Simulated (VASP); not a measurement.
**WSe2: cell size against the level of theory**

How close do the usual functionals, with and without dispersion, come to the cell of WSe2? The levels: LDA, PBEsol, PBE, r2SCAN, PBE + D3(BJ), r2SCAN + rVV10, optB86b-vdW and rev-vdW-DF2. The start is a cell from a database of measured crystal structures.

Calculated with VASP 6.6.1; LDA; plane waves and PAW (W, Se), in the first sound run; inputs show where later runs differ.

The experiments to compare with:

For WSe2, 2H (literature value), “Pressure coefficients for direct optical transitions in MoS2, MoSe2, WS2, and WSe2 crystals and semiconductor to metal transitions” (2016, pmc:4877596) quotes earlier work: lattice constant c (c, literature experiment) 12.96 Å [literature value].

The database entry behind the starting cell differs from later determinations by our own check (a about 0.2 % long), so it need not match the best structure at ambient conditions.

## Step 1: The structure

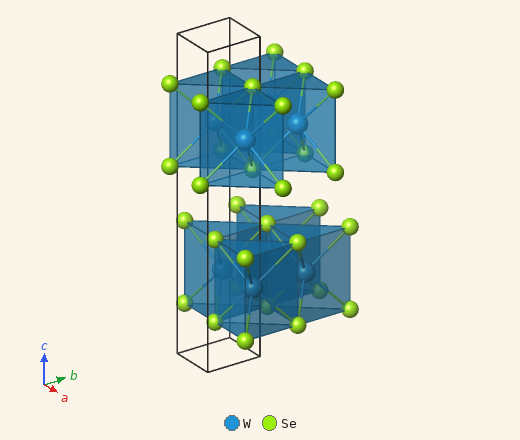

The starting structure, seen slightly off an axis (tungsten blue, selenium green). 2×2×1 cells are drawn. Some periodic images of atoms are drawn too.

## Step 2: Relaxation with LDA

Properties are meant for the cell that this level of theory prefers, so cell and atoms are relaxed first (ISIF = 3) until forces and stress are small; EDIFFG sets the threshold. LDA, the lowest rung, knows the local density alone.

The input, INCAR:

```
SYSTEM = WSe2
PREC = Accurate
ENCUT = 520
EDIFF = 1E-06
NELM = 100
ISMEAR = -1
SIGMA = 0.05
LREAL = .FALSE.
ALGO = Normal
GGA = CA
NBANDS = 24
LASPH = .TRUE.
LORBIT = 11
LWAVE = .FALSE.
LCHARG = .FALSE.
KPAR = 4
IBRION = 2
NSW = 60
ISIF = 3
EDIFFG = -0.01
```

The input, POSCAR:

```
WSe2
1.0
    3.2900000000      0.0000000000      0.0000000000
   -1.6450000000      2.8492235785      0.0000000000
    0.0000000000      0.0000000000     12.9700000000
W Se
2 4
Direct
    0.3333333333      0.6666666667      0.2500000000
    0.6666666667      0.3333333333      0.7500000000
    0.3333333333      0.6666666667      0.6210000000
    0.6666666667      0.3333333333      0.1210000000
    0.3333333333      0.6666666667      0.8790000000
    0.6666666667      0.3333333333      0.3790000000
```

The input, KPOINTS:

```
Automatic mesh
0
Gamma
8 8 2
0 0 0
```

Potentials, in the order of the species: W and Se (PBE family, release 64).

The run is started by

```console
mpirun -np 4 vasp_std
```

The log of the run:

```text
[banner, memory and clock lines left out]
running    4 mpi-ranks, on    1 nodes
 distrk:  each k-point on    1 cores,    4 groups
 distr:  one band on    1 cores,    1 groups

 POSCAR found type information on POSCAR W Se
 POSCAR found :  2 types and       6 ions
|                                                                             |
|               ----> ADVICE to this user running VASP <----                  |
|                                                                             |
|     You enforced a specific xc type in the INCAR file but a different       |
|     [... a line on the potential file left out ...]
|     I HOPE YOU KNOW WHAT YOU ARE DOING!                                     |
|                                                                             |

 LDA part: xc-table for (Slater(with rela. corr.)+CA(PZ))
 , standard interpolation
 POSCAR, INCAR and KPOINTS ok, starting setup
 FFT: planning ... GRIDC
 FFT: planning ... GRID_SOFT
 FFT: planning ... GRID
 WAVECAR not read
 entering main loop
       N       E                     dE             d eps       ncg     rms          rms(c)
DAV:   1     0.185637737773E+03    0.18564E+03   -0.15629E+04   960   0.131E+03
DAV:   2    -0.351747539933E+02   -0.22081E+03   -0.21263E+03  1328   0.267E+02
DAV:   3    -0.506080343660E+02   -0.15433E+02   -0.15308E+02  1272   0.698E+01
DAV:   4    -0.509289610521E+02   -0.32093E+00   -0.31985E+00  1336   0.106E+01
DAV:   5    -0.509347155048E+02   -0.57545E-02   -0.57474E-02  1304   0.123E+00    0.342E+01
DAV:   6    -0.492115903367E+02    0.17231E+01   -0.83725E+00  1440   0.138E+01    0.134E+01
DAV:   7    -0.489571207314E+02    0.25447E+00   -0.46572E+00  1288   0.108E+01    0.838E+00
DAV:   8    -0.487299736106E+02    0.22715E+00   -0.72117E-01  1344   0.510E+00    0.663E-01
DAV:   9    -0.487284076447E+02    0.15660E-02   -0.66350E-02  1280   0.136E+00    0.440E-01
DAV:  10    -0.487275149066E+02    0.89274E-03   -0.54181E-03  1256   0.426E-01    0.252E-01
DAV:  11    -0.487273853935E+02    0.12951E-03   -0.83980E-04  1232   0.147E-01    0.167E-01
DAV:  12    -0.487273284606E+02    0.56933E-04   -0.30204E-04  1336   0.933E-02    0.465E-02
DAV:  13    -0.487273287824E+02   -0.32181E-06   -0.16713E-05  1232   0.231E-02    0.167E-02
DAV:  14    -0.487273282896E+02    0.49278E-06   -0.15541E-06   848   0.733E-03
   1 F= -.48727328E+02 E0= -.48727327E+02  d E =-.487273E+02
 curvature:   0.00 expect dE= 0.000E+00 dE for cont linesearch  0.000E+00
 trial: gam= 0.00000 g(F)=  0.139E-01 g(S)=  0.161E+00 ort = 0.000E+00 (trialstep = 0.100E+01)
 search vector abs. value=  0.175E+00
 bond charge predicted
       N       E                     dE             d eps       ncg     rms          rms(c)
DAV:   1    -0.489193307721E+02   -0.19200E+00   -0.96850E+00   992   0.172E+01    0.617E+00
DAV:   2    -0.487015686432E+02    0.21776E+00   -0.35378E-01  1024   0.311E+00    0.388E+00
DAV:   3    -0.486213699772E+02    0.80199E-01   -0.31834E-01  1072   0.256E+00    0.715E-01
DAV:   4    -0.486205679322E+02    0.80204E-03   -0.14217E-02  1080   0.607E-01    0.406E-01
DAV:   5    -0.486204918741E+02    0.76058E-04   -0.93153E-04  1280   0.187E-01    0.128E-01
DAV:   6    -0.486202195592E+02    0.27231E-03   -0.91500E-04  1096   0.129E-01    0.324E-02
DAV:   7    -0.486202204745E+02   -0.91524E-06   -0.27661E-05  1256   0.313E-02    0.339E-02
DAV:   8    -0.486202194020E+02    0.10725E-05   -0.39531E-06  1064   0.101E-02    0.537E-03
DAV:   9    -0.486202193446E+02    0.57343E-07   -0.41446E-07   688   0.358E-03
   2 F= -.48620219E+02 E0= -.48620218E+02  d E =0.107109E+00
[... from here on, the cycles between the ionic steps are left out ...]
   3 F= -.48755972E+02 E0= -.48755971E+02  d E =-.286442E-01
   4 F= -.48755979E+02 E0= -.48755977E+02  d E =-.286502E-01
   5 F= -.48760162E+02 E0= -.48760161E+02  d E =-.418334E-02
   6 F= -.48760163E+02 E0= -.48760162E+02  d E =-.418416E-02
   7 F= -.48760383E+02 E0= -.48760382E+02  d E =-.220343E-03
   8 F= -.48760840E+02 E0= -.48760839E+02  d E =-.676993E-03
   9 F= -.48760809E+02 E0= -.48760808E+02  d E =-.646419E-03
  10 F= -.48760988E+02 E0= -.48760987E+02  d E =-.825499E-03
  11 F= -.48761042E+02 E0= -.48761041E+02  d E =-.539308E-04
  12 F= -.48761180E+02 E0= -.48761178E+02  d E =-.191362E-03
  13 F= -.48761384E+02 E0= -.48761383E+02  d E =-.395688E-03
  14 F= -.48761433E+02 E0= -.48761432E+02  d E =-.445253E-03
  15 F= -.48761467E+02 E0= -.48761465E+02  d E =-.478307E-03
  16 F= -.48761459E+02 E0= -.48761458E+02  d E =-.470877E-03
 curvature:  -7.42 expect dE=-0.773E-03 dE for cont linesearch -0.345E-04
 ZBRENT: interpolating
 opt :   0.4554  next Energy=   -48.761473 (dE=-0.485E-03)
 bond charge predicted
       N       E                     dE             d eps       ncg     rms          rms(c)
DAV:   1    -0.487615283053E+02   -0.69305E-04   -0.53162E-03   960   0.345E-01    0.654E-02
DAV:   2    -0.487614863513E+02    0.41954E-04   -0.25164E-04  1032   0.992E-02    0.224E-02
DAV:   3    -0.487614752402E+02    0.11111E-04   -0.17949E-05  1232   0.211E-02    0.110E-02
DAV:   4    -0.487614714895E+02    0.37507E-05   -0.13717E-05   984   0.158E-02    0.370E-03
DAV:   5    -0.487614714983E+02   -0.88055E-08   -0.61580E-07   504   0.495E-03
  17 F= -.48761471E+02 E0= -.48761470E+02  d E =-.483305E-03
 curvature:  -1.50 expect dE=-0.791E-04 dE for cont linesearch -0.379E-06
 trial: gam=-0.04833 g(F)=  0.162E-05 g(S)=  0.512E-04 ort = 0.702E-04 (trialstep = 0.113E+00)
 search vector abs. value=  0.916E-04
 reached required accuracy - stopping structural energy minimisation
```

Run time: 55 s. Hardware: 4 MPI ranks of Intel Xeon 6975P-C (Granite Rapids), shared host; peak memory 0.89 GiB.

Lines that name or quote the potential files are left out of all logs, and their timing lines are given in words.

From OUTCAR (step 2):

```text
ion  position               nearest neighbor table
   1  0.333  0.667  0.250-   4 2.53   6 2.53   4 2.53   6 2.53   4 2.53   6 2.53
   2  0.667  0.333  0.750-   3 2.53   5 2.53   3 2.53   5 2.53   3 2.53   5 2.53
   3  0.333  0.667  0.621-   2 2.53   2 2.53   2 2.53
   4  0.667  0.333  0.121-   1 2.53   1 2.53   1 2.53
   5  0.333  0.667  0.879-   2 2.53   2 2.53   2 2.53
   6  0.667  0.333  0.379-   1 2.53   1 2.53   1 2.53

  LATTYP: Found a hexagonal cell.
 ALAT       =     3.2900000000
 C/A-ratio  =     3.9422492401

 Subroutine GETGRP returns: Found 24 space group operations
 (whereof 12 operations were pure point group operations)

The static configuration has the point symmetry D_3d.
 The point group associated with its full space group is D_6h.

 Found     20 irreducible k-points:

   k-points           NKPTS =     20   k-points in BZ     NKDIM =     20   number of bands    NBANDS=     24

   dimension x,y,z NGX =    24 NGY =   24 NGZ =   96
   dimension x,y,z NGXF=    48 NGYF=   48 NGZF=  192

   ENCUT  =  520.0 eV  38.22 Ry    6.18 a.u.   6.12  6.12 24.12*2*pi/ulx,y,z

   NELECT =      36.0000    total number of electrons

 k-points in reciprocal lattice and weights: Automatic mesh
   0.00000000  0.00000000  0.00000000       0.008
   0.12500000  0.00000000  0.00000000       0.047
   0.25000000  0.00000000  0.00000000       0.047
   0.37500000  0.00000000  0.00000000       0.047
   0.50000000  0.00000000  0.00000000       0.023
   0.12500000  0.12500000  0.00000000       0.047
   0.25000000  0.12500000  0.00000000       0.094
   0.37500000  0.12500000  0.00000000       0.094
   0.25000000  0.25000000  0.00000000       0.047
[...]
0.25000000  0.25000000  0.50000000       0.047
   0.37500000  0.25000000  0.50000000       0.047

 average (electrostatic) potential at core
       1 -40.0566       2 -40.0566       3 -52.8006       4 -52.8006       5 -52.8006
       6 -52.8006

 E-fermi :   5.7986

 k-point     1 :       0.0000    0.0000    0.0000
  band No.  band energies     occupation
    ...
     14       3.8804      2.00000
     15       3.8804      2.00000
     16       4.0942      2.00000
     17       4.3772      2.00000
     18       5.3626      1.99967
     19       8.0960      0.00000
     20       8.0960      0.00000
     21       8.1556      0.00000
     22       8.1556      0.00000
     23       8.1893      0.00000
    ...

 k-point     2 :       0.1250    0.0000    0.0000
  band No.  band energies     occupation
    ...
     14       3.5023      2.00000
     15       3.7051      2.00000
     16       4.1541      2.00000
     17       4.5538      2.00000
     18       4.9576      2.00000
     19       7.4124      0.00000
     20       7.6978      0.00000
     21       7.8420      0.00000
     22       7.8597      0.00000
     23       7.8849      0.00000
    ...

 k-point     3 :       0.2500    0.0000    0.0000
  band No.  band energies     occupation
    ...
     14       3.4421      2.00000
     15       3.5393      2.00000
     16       3.8791      2.00000
     17       3.9177      2.00000
     18       4.0711      2.00000
     19       6.6342      0.00000
     20       7.3888      0.00000
     21       7.6457      0.00000
     22       7.6750      0.00000
     23       7.6792      0.00000
    ...

  Total       -0.0551522     -0.0551522      0.0168598      0.0000000     -0.0000000      0.0000000
  in kB       -0.7506627     -0.7506627      0.2294751      0.0000000     -0.0000000      0.0000000
  external PRESSURE =      -0.4239501 kB  Pullay stress =       0.0000000 kB

  energy-cutoff  :      520.00
  volume of cell :      117.71
      direct lattice vectors                 reciprocal lattice vectors
     3.254987375  0.000000000  0.000000000     0.307220854  0.177374043  0.000000000
    -1.627493687  2.818901755  0.000000000    -0.000000000  0.354748085  0.000000000
     0.000000000 -0.000000000 12.829184275     0.000000000 -0.000000000  0.077947279

 POSITION                                       TOTAL-FORCE (eV/Angst)
 -----------------------------------------------------------------------------------
     -0.00000      1.87927      3.20730        -0.000000     -0.000000      0.000000
      1.62749      0.93963      9.62189        -0.000000     -0.000000      0.000000
     -0.00000      1.87927      7.95156        -0.000000     -0.000000     -0.002901
      1.62749      0.93963      1.53697         0.000000      0.000000     -0.002901
     -0.00000      1.87927     11.29222        -0.000000     -0.000000      0.002901
      1.62749      0.93963      4.87762         0.000000      0.000000      0.002901
 -----------------------------------------------------------------------------------
    total drift:                               -0.000000      0.000000     -0.000000

  FREE ENERGIE OF THE ION-ELECTRON SYSTEM (eV)
  ---------------------------------------------------
  free  energy   TOTEN  =       -48.7614714983 eV

  energy  without entropy=      -48.7614685930  energy(sigma->0) =      -48.76147005

 reached required accuracy - stopping structural energy minimisation

 total charge
# of ion       s       p       d       tot
------------------------------------------
    1        0.537   0.632   4.325   5.494
    2        0.537   0.632   4.325   5.494
    3        1.481   2.351   0.075   3.907
    4        1.481   2.351   0.075   3.907
    5        1.481   2.351   0.075   3.907
    6        1.481   2.351   0.075   3.907
--------------------------------------------------
tot          6.998  10.668   8.949  26.615

[... 3 further parts left out ...]
```

CONTCAR:

```
WSe2
   1.00000000000000
     3.2549873746518028    0.0000000000000000    0.0000000000000000
    -1.6274936873259014    2.8189017554937079    0.0000000000000000
     0.0000000000000000   -0.0000000000000000   12.8291842753876804
  W               Se
     2     4
Direct
     0.3333333332999970    0.6666666667000030    0.2500000000000000
     0.6666666667000030    0.3333333332999970    0.7500000000000000
     0.3333333332999970    0.6666666667000030    0.6198025333443383
     0.6666666667000030    0.3333333332999970    0.1198025333443384
     0.3333333332999970    0.6666666667000030    0.8801974666556617
     0.6666666667000030    0.3333333332999970    0.3801974666556615
```

This run has no spin polarisation, although W can carry a moment. The gap is read on the k-mesh alone, so it is an upper bound where the band edges lie off the mesh. The bonds form layers, held to each other by dispersion, which LDA lacks; its overbinding stands in for it by accident. The PAW data sets were made with PBE, though LDA sets exist; this is a small mismatch. The data set W keeps the semicore shell frozen, which is cheaper and a little less accurate. The run keeps the 24 symmetry operations of its start, so it cannot find a distortion of lower symmetry.

The steps of the relaxation:

```csv
step,energy less that of the first step (eV),largest force (eV/Å),pressure (GPa),volume (Å³)
1,0.0000,0.2684,-3.39,121.58
2,0.1071,1.0971,8.02,114.20
3,-0.0286,0.1311,-0.14,119.19
4,-0.0287,0.1393,-0.08,119.14
5,-0.0328,0.0315,-0.02,118.61
6,-0.0328,0.0302,-0.02,118.60
7,-0.0331,0.0217,-0.07,118.56
8,-0.0335,0.0050,-0.22,118.42
9,-0.0335,0.0581,-0.53,118.13
10,-0.0337,0.0314,-0.38,118.28
11,-0.0337,0.0287,-0.36,118.24
12,-0.0339,0.0231,-0.30,118.14
13,-0.0341,0.0113,-0.19,117.94
14,-0.0341,0.0135,0.05,117.55
15,-0.0341,0.0072,0.01,117.65
16,-0.0341,0.0016,-0.08,117.79
17,-0.0341,0.0029,-0.04,117.71
```

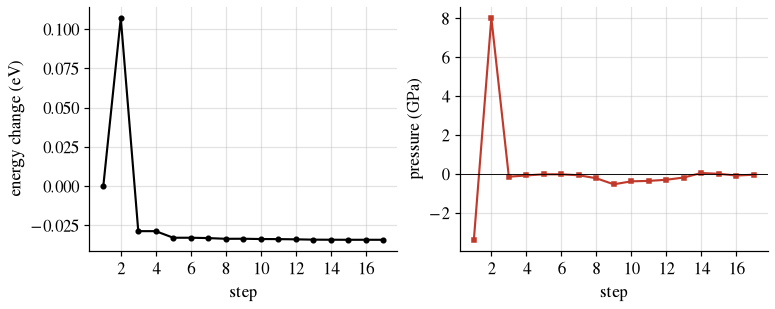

Energy and pressure along the relaxation.

```csv
"conventional cell, symmetrised",before,after,change
a (Å),3.290,3.255,-1.1 %
b (Å),3.290,3.255,-1.1 %
c (Å),12.970,12.829,-1.1 %
volume (Å³/atom),20.26,19.62,-3.2 %
```

The atoms that moved most (Å, as changes of fractional coordinates times the final cell):

```csv
atom,dx,dy,dz,length
Se3,0.000,0.000,-0.015,0.015
Se5,0.000,0.000,0.015,0.015
Se4,0.000,0.000,-0.015,0.015
Se6,0.000,0.000,0.015,0.015
```

The relaxed structure:

```xyz
6
Lattice="3.2550 0.0000 0.0000 -1.6275 2.8189 0.0000 0.0000 0.0000 12.8292" Properties=species:S:1:pos:R:3 pbc="T T T"
W     0.0000    1.8793    3.2073
W     1.6275    0.9396    9.6219
Se    0.0000    1.8793    7.9516
Se    1.6275    0.9396    1.5370
Se    0.0000    1.8793   11.2922
Se    1.6275    0.9396    4.8776
```

Numbers from this step:

```
electrons                       : 36
bands                           : 24
irreducible k-points            : 20
symmetry operations             : 24
free energy (TOTEN)             : -48.76 eV
Fermi energy                    : 5.799 eV
pressure                        : -0.04240 GPa
metallic                        : no
valence top at k                : 0, 0, 0
conduction bottom at k          : 0.25, 0.125, 0
least direct gap at k           : 0.375, 0.25, 0
SCF cycles over all ionic steps : 106
gap on the k-mesh               : 0.9952 eV
least direct gap on the k-mesh  : 1.957 eV
```

It ends with a largest force of 0.003 eV/Å and a pressure of -0.04 GPa. The volume lies -3.2 % from that of the database's start, which holds the thermal and zero-point expansion of its experiment. LDA is known to overbind. The conventional cell has a = 3.255 and c = 12.829 Å.

(Part 1 of 4 ends here.)

[Lines on the potential files, build, host, timing and source positions are cut from VASP's logs without a mark.]

[Logs are printed without paths, hosts, clocks, repeated set-up lines and the standing remarks that a program may print on its own settings, such as how far it seeks lower states.]

[Hosts, paths, dates, database ids (printed as entryN), source tags and the programs' standing remarks are cut or masked in the printed files.]

[A measured line is paired with the nearest computed mode of its activity, which favours agreement.]

[In band tables of VASP the shares of atoms and orbitals are scaled to a sum of 1 inside the atoms' spheres.]
